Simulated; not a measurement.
# AsH2+ (singlet): correlated methods under varied settings at angle H2–As1–H3 = 66.3°

Aim: run AsH2+ (singlet) at one geometry under a spread of methods and options, and see what each costs and gives.

Program: an electronic-structure code, Gaussian basis. Level of theory: the settings change from run to run. These are calculated values, not measurements.

11 further runs of the same task are left out: 8 that didn't finish, 3 set aside as unsound or not needed.

## Step 1: The system

The geometry derives from a PBE0/def2-TZVP stationary point (not a proven minimum). One angle is set to the value named; bond lengths are kept. No spin-orbit coupling is included. The filled d shell of As may be among the frozen orbitals whatever the setting's name suggests; the logs give the count.

3 atoms, charge 1, spin multiplicity 1.

Atoms are counted from 1 here; the program's logs count them from 0.

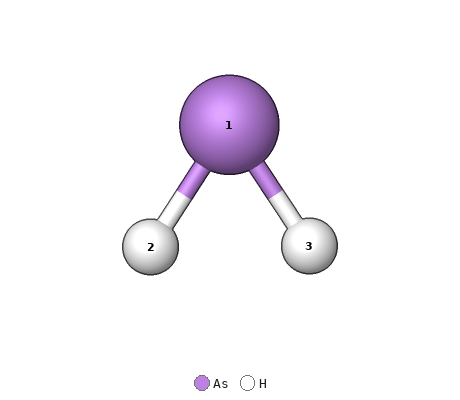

The structure; arsenic purple, hydrogen white; atoms are numbered from 1 in the order of the file.

## Step 2: BCCD(T) on RHF/cc-pVDZ

Contents of in.yaml:

```yaml
crystal:
  periodic: [false, false, false]
  atoms:
    - {symbol: As, position_ang: [0.000000, -0.033563, 0.000000]}
    - {symbol: H, position_ang: [0.000000, 1.247376, -0.836625]}
    - {symbol: H, position_ang: [0.000000, 1.247374, 0.836628]}
basis:
  gaussian: {orbitals: cc-pVDZ}
total_charge: 1
magnetization: {spin_polarized: false}
correlation: {method: bccd_t, electrons: outside_noble_gas, diis_vectors: 4}
scf: {omitted_lower_state_checks: [cluster_reference]}
```

Started as:

```
$ dft run in.yaml --threads 1 --pin off --events-out ev --progress --plain --max-ram 2393MiB
```

The log of the run:

```text
Functional definition: HF
  name "HF"
  cite "Fock, Z. Phys. 61, 126 (1930) doi:10.1007/BF01340294"
  parent pbe
  exchange = exact_x
  correlation = 0
these checks for a lower state are left out or cut short: cluster_reference
417 factors; integrals over basis functions are off by at most 1.1e-3 eV
mean field evaluation 1: about -60816.1634 eV, gradient 7.1e0 eV
mean field evaluation 2: about -60816.1644 eV, gradient 7.1e0 eV
mean field evaluation 4: about -60816.3791 eV, gradient 4.2e-1 eV
mean field evaluation 8: about -60816.3806 eV, gradient 1.0e-6 eV
mean field -60816.38059354 eV, -2234.9607639893 hartree, gradient 7.4e-6 eV, S^2 0.000000; 0 other end points of the search recorded, 0 dependent functions left out
14 core orbitals not correlated: weight in the atoms' cores, before any rotation towards them, 1.000 or more for the frozen orbitals, at most 0.000 for the correlated occupied ones
reference -60816.38059354 eV, -2234.9607639893 hartree; 3, 3 occupied and 20, 20 virtual orbitals, 417 factors
second order -2.53680874 eV of doubles, -0.00000000 eV of singles
cycle   1  -3.04613491 eV  change   -5.1e-1 eV  update   5.9e-2
cycle   2  -3.26586656 eV  change   -2.2e-1 eV  update   2.5e-2
cycle   3  -3.27130819 eV  change   -5.4e-3 eV  update   6.0e-3
cycle   4  -3.27210647 eV  change   -8.0e-4 eV  update   1.5e-3
cycle   5  -3.27166935 eV  change    4.4e-4 eV  update   5.2e-4
cycle   6  -3.27154114 eV  change    1.3e-4 eV  update   1.6e-4
cycle   7  -3.27156025 eV  change   -1.9e-5 eV  update   5.5e-5
cycle   8  -3.27156401 eV  change   -3.8e-6 eV  update   1.5e-5
cycle   9  -3.27156227 eV  change    1.7e-6 eV  update   5.8e-6
cycle  10  -3.27155711 eV  change    5.2e-6 eV  update   1.7e-6
perturbative correction -0.06793624 eV, -0.0024966109 hartree
Total energy: -60819.72008689 eV, -2235.0834881062 hartree
Checks for a lower state left out: cluster_reference
```

Run time: 0.45 s. Hardware: 1 thread of Arm Neoverse V1, shared host.

From the report: correlation -3.3395 eV; largest double amplitude 0.08.

## Step 3: NEVPT2(10,6)/STO-3G

Contents of in.yaml:

```yaml
crystal:
  periodic: [false, false, false]
  atoms:
    - {symbol: As, position_ang: [0.000000, -0.033563, 0.000000]}
    - {symbol: H, position_ang: [0.000000, 1.247376, -0.836625]}
    - {symbol: H, position_ang: [0.000000, 1.247374, 0.836628]}
basis:
  gaussian: {orbitals: STO-3G}
total_charge: 1
hamiltonian: {pseudopotentials: {relativity: scalar}}
correlation: {method: sc_nevpt2, electrons: all, active_space: {window: {electrons: 10, orbitals: 6}}}
```

Same command.

The log of the run:

```text
Functional definition: HF
  name "HF"
  cite "Fock, Z. Phys. 61, 126 (1930) doi:10.1007/BF01340294"
  parent pbe
  exchange = exact_x
  correlation = 0
200 factors; integrals over basis functions are off by at most 8.6e-6 eV
mean field evaluation 1: about -60660.8165 eV, gradient 3.3e0 eV
mean field evaluation 2: about -60660.8200 eV, gradient 3.3e0 eV
mean field evaluation 4: about -60660.8744 eV, gradient 1.7e-1 eV
mean field evaluation 8: about -60660.8745 eV, gradient 7.0e-7 eV
mean field -60660.87454248 eV, -2229.2460220187 hartree, gradient 7.0e-7 eV, S^2 0.000000; 0 other end points of the search recorded, 0 dependent functions left out; unrestricted orbitals would lower it
reference -60660.87454248 eV, -2229.2460220187 hartree; 17, 17 occupied and 3, 3 virtual orbitals, 200 factors
state -60661.49830212 eV, -2229.2689447625 hartree
state -60661.49830212 eV, -2229.2689447625 hartree; corrected -60661.99870342 eV, -2229.2873341711 hartree
state -60661.25937116 eV, -2229.2601642116 hartree
state -60661.25937116 eV, -2229.2601642116 hartree; corrected -60661.89793579 eV, -2229.2836310289 hartree
state -60661.49830212 eV, -2229.2689447625 hartree; corrected -60661.99870342 eV, -2229.2873341711 hartree
WARN: 2 active orbitals are nearly empty or full. The corrections depend on them more than the energy does, and are more stable in an active space without them
Total energy: -60661.99870342 eV, -2229.2873341711 hartree
Relativity: scalar
```

Run time: 0.57 s. Hardware: 1 thread of Arm Neoverse V1, shared host.

From the report: 36 determinants; active occupations 2.00, 2.00, 2.00, 2.00, 1.96, 0.04. The report marks this result as in doubt.

## Step 4: BCCD on UHF/cc-pVDZ

Contents of in.yaml:

```yaml
crystal:
  periodic: [false, false, false]
  atoms:
    - {symbol: As, position_ang: [0.000000, -0.033563, 0.000000]}
    - {symbol: H, position_ang: [0.000000, 1.247376, -0.836625]}
    - {symbol: H, position_ang: [0.000000, 1.247374, 0.836628]}
basis:
  gaussian: {orbitals: cc-pVDZ}
total_charge: 1
magnetization: {spin_polarized: true, initial_magnetization: 0}
correlation: {method: bccd, electrons: valence}
```

Same command.

The log of the run:

```text
Functional definition: HF
  name "HF"
  cite "Fock, Z. Phys. 61, 126 (1930) doi:10.1007/BF01340294"
  parent pbe
  exchange = exact_x
  correlation = 0
417 factors; integrals over basis functions are off by at most 1.1e-3 eV
mean field evaluation 1: about -60816.1634 eV, gradient 5.1e0 eV
mean field evaluation 2: about -60816.1644 eV, gradient 5.1e0 eV
mean field evaluation 4: about -60816.3792 eV, gradient 3.0e-1 eV
mean field evaluation 8: about -60816.3806 eV, gradient 7.1e-7 eV
mean field evaluation 16: about -60816.3431 eV, gradient 4.6e-1 eV
mean field evaluation 32: about -60816.3806 eV, gradient 5.2e-6 eV
mean field evaluation 64: about -60813.6415 eV, gradient 2.8e0 eV
mean field -60816.38059354 eV, -2234.9607639893 hartree, gradient 5.2e-6 eV, S^2 0.000000; 6 other end points of the search recorded, 0 dependent functions left out
determinant -60816.38059354 eV, -2234.9607639893 hartree, with singles and doubles -60820.08008753 eV, -2235.0967178857 hartree
determinant -60814.32316259 eV, -2234.8851547966 hartree, with singles and doubles -60817.53032511 eV, -2235.0030158452 hartree
determinant -60813.83315943 eV, -2234.8671475124 hartree, with singles and doubles -60817.29168377 eV, -2234.9942459377 hartree
9 core orbitals not correlated: weight in the atoms' cores, before any rotation towards them, 1.000 or more for the frozen orbitals, at most 0.000 for the correlated occupied ones
reference -60816.38059354 eV, -2234.9607639893 hartree; 8, 8 occupied and 20, 20 virtual orbitals, 417 factors
second order -2.98027686 eV of doubles, -0.00000000 eV of singles
cycle   1  -3.69652727 eV  change    3.0e-3 eV  update   1.2e-3
cycle   2  -3.69611468 eV  change    4.1e-4 eV  update   2.6e-4
cycle   3  -3.69603791 eV  change    7.7e-5 eV  update   8.9e-5
cycle   4  -3.69609183 eV  change   -5.4e-5 eV  update   3.5e-5
cycle   5  -3.69609999 eV  change   -8.2e-6 eV  update   9.4e-6
Total energy: -60820.07669353 eV, -2235.0965931585 hartree
```

It took 1.6 s on 1 thread of Arm Neoverse V1, shared host.

From the report: ⟨S²⟩ of the determinant 0.000 (pure singlet: 0.00); correlation -3.6961 eV; largest double amplitude 0.08.

## Step 5: CCSDT(Q)/B/6-31G*

Contents of in.yaml:

```yaml
crystal:
  periodic: [false, false, false]
  atoms:
    - {symbol: As, position_ang: [0.000000, -0.033563, 0.000000]}
    - {symbol: H, position_ang: [0.000000, 1.247376, -0.836625]}
    - {symbol: H, position_ang: [0.000000, 1.247374, 0.836628]}
basis:
  gaussian: {orbitals: "6-31G*"}
total_charge: 1
magnetization: {spin_polarized: false}
hamiltonian: {xc: {name: B3LYP}}
correlation: {method: ccsdt_q_b, electrons: outside_noble_gas}
```

Launched as before.

The log of the run:

```text
Functional definition: B3LYP
  name "B3LYP"
  cite "Stephens, Devlin, Chabalowski & Frisch, J. Phys. Chem. 98, 11623 (1994) doi:10.1021/j100096a001"
  cite "Becke, Phys. Rev. A 38, 3098 (1988) doi:10.1103/PhysRevA.38.3098"
  cite "Lee, Yang & Parr, Phys. Rev. B 37, 785 (1988) doi:10.1103/PhysRevB.37.785"
  cite "Vosko, Wilk & Nusair, Can. J. Phys. 58, 1200 (1980) doi:10.1139/p80-159"
  parameter a0 = 0.2
  parameter ax = 0.72
  parameter ac = 0.81
  exchange = (1 - a0 - ax)*slater_x + ax*b88_x + a0*exact_x
  correlation = (1 - ac)*vwn_rpa_c + ac*lyp_c
616 factors; integrals over basis functions are off by at most 6.0e-8 eV
mean field evaluation 1: about -60855.9200 eV, gradient 1.1e1 eV
mean field evaluation 2: about -60855.9680 eV, gradient 1.0e1 eV
mean field evaluation 4: about -60856.3793 eV, gradient 1.2e0 eV
mean field evaluation 8: about -60856.3838 eV, gradient 5.6e-3 eV
mean field -60856.38379690 eV, -2236.4308545977 hartree, gradient 3.2e-6 eV, S^2 0.000000; 0 other end points of the search recorded, 0 dependent functions left out
14 core orbitals not correlated: weight in the atoms' cores, before any rotation towards them, 1.000 or more for the frozen orbitals, at most 0.000 for the correlated occupied ones
reference -60808.75545671 eV, -2234.6805453793 hartree; 3, 3 occupied and 22, 22 virtual orbitals, 616 factors
second order -2.27795882 eV of doubles, -0.12841808 eV of singles
cycle   1  -2.83061156 eV  change   -4.3e-1 eV  update   5.9e-2
cycle   2  -3.09000815 eV  change   -2.6e-1 eV  update   2.6e-2
cycle   3  -3.10626425 eV  change   -1.6e-2 eV  update   6.9e-3
cycle   4  -3.10846177 eV  change   -2.2e-3 eV  update   2.8e-3
cycle   5  -3.10776361 eV  change    7.0e-4 eV  update   8.7e-4
cycle   6  -3.10767805 eV  change    8.6e-5 eV  update   3.3e-4
cycle   7  -3.10790036 eV  change   -2.2e-4 eV  update   1.5e-4
cycle   8  -3.10783269 eV  change    6.8e-5 eV  update   5.6e-5
cycle   9  -3.10781766 eV  change    1.5e-5 eV  update   1.7e-5
cycle  10  -3.10783187 eV  change   -1.4e-5 eV  update   5.8e-6
cycle  11  -3.10783216 eV  change   -2.9e-7 eV  update   2.2e-6
cycle  12  -3.10783231 eV  change   -1.4e-7 eV  update   7.8e-7
cycle  13  -3.10783161 eV  change    7.0e-7 eV  update   2.0e-7
perturbative correction -0.00288065 eV, -0.0001058620 hartree
Total energy: -60811.86616897 eV, -2234.7948619463 hartree
```

Wall time 1.5 s (1 thread of Arm Neoverse V1, shared host).

From the report: correlation -3.1107 eV; T1 0.013; largest double amplitude 0.09. The orbitals are Kohn-Sham ones, so correlation energy and T1 don't compare with those on Hartree-Fock orbitals.

## Step 6: CASSCF(6,6)/6-31G

Contents of in.yaml:

```yaml
crystal:
  periodic: [false, false, false]
  atoms:
    - {symbol: As, position_ang: [0.000000, -0.033563, 0.000000]}
    - {symbol: H, position_ang: [0.000000, 1.247376, -0.836625]}
    - {symbol: H, position_ang: [0.000000, 1.247374, 0.836628]}
basis:
  gaussian: {orbitals: 6-31G}
total_charge: 1
correlation: {active_space: {window: {electrons: 6, orbitals: 6}}}
accuracy: high
```

The command is unchanged.

The log of the run:

```text
Functional definition: HF
  name "HF"
  cite "Fock, Z. Phys. 61, 126 (1930) doi:10.1007/BF01340294"
  parent pbe
  exchange = exact_x
  correlation = 0
518 factors; integrals over basis functions are off by at most 3.9e-9 eV
mean field evaluation 1: about -60807.0456 eV, gradient 6.8e0 eV
mean field evaluation 2: about -60807.0477 eV, gradient 6.8e0 eV
mean field evaluation 4: about -60807.1941 eV, gradient 7.4e-1 eV
mean field evaluation 8: about -60807.1951 eV, gradient 2.2e-4 eV
mean field -60807.19509734 eV, -2234.6232032300 hartree, gradient 2.4e-8 eV, S^2 0.000000; 0 other end points of the search recorded, 0 dependent functions left out
reference -60807.19509734 eV, -2234.6232032300 hartree; 17, 17 occupied and 16, 16 virtual orbitals, 518 factors
state -60808.77933851 eV, -2234.6814230194 hartree
Total energy: -60808.77933851 eV, -2234.6814230194 hartree
```

It took 0.69 s on 1 thread of Arm Neoverse V1, shared host.

From the report: 400 determinants; active occupations 1.98, 1.95, 1.95, 0.05, 0.04, 0.03.

(Continued in part 2 of 2.)
